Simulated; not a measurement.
# Heat capacity of TiRu from its phonons

TiRu, cubic, space group Pm3̄m (No. 221), a = 3.046 Å. The phonons behind the curve were computed with PBEsol from force constants that density-functional perturbation theory gave on 4 × 4 × 4 wavevectors (a plane-wave cutoff of 420 eV and 16 × 16 × 16 k-points), at the computed lattice constants.

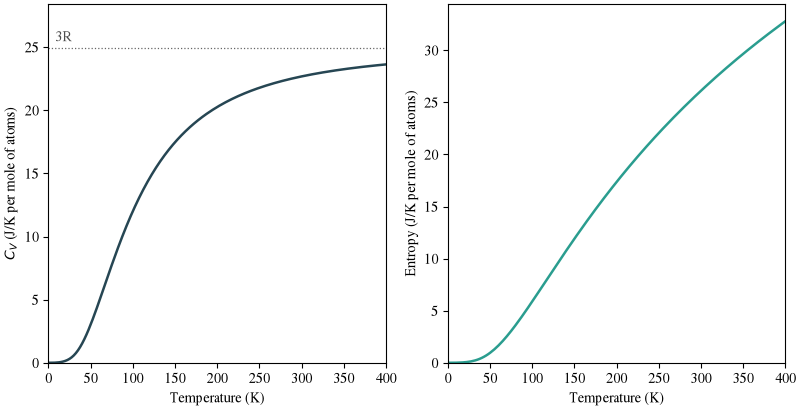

At 300 K the heat capacity is 22.7 J/K per mole of atoms, 91 % of the classical 3R = 24.9. Half of 3R is reached at 103 K and 90 % at 285 K. The highest phonon frequency is 380 cm⁻¹, which corresponds to 547 K: far below that temperature the stiffest modes are hardly excited. The vibrational entropy at 300 K is 26.1 J/K per mole of atoms. All of this is harmonic, at constant volume.

Run time: 3.3 min on 4 threads of AMD EPYC 9R45 (Zen 5), shared host (DFPT phonons, PBEsol, TiRu, 2 atoms, k-mesh 16×16×16, cutoff 420 eV, q-mesh 4×4×4).
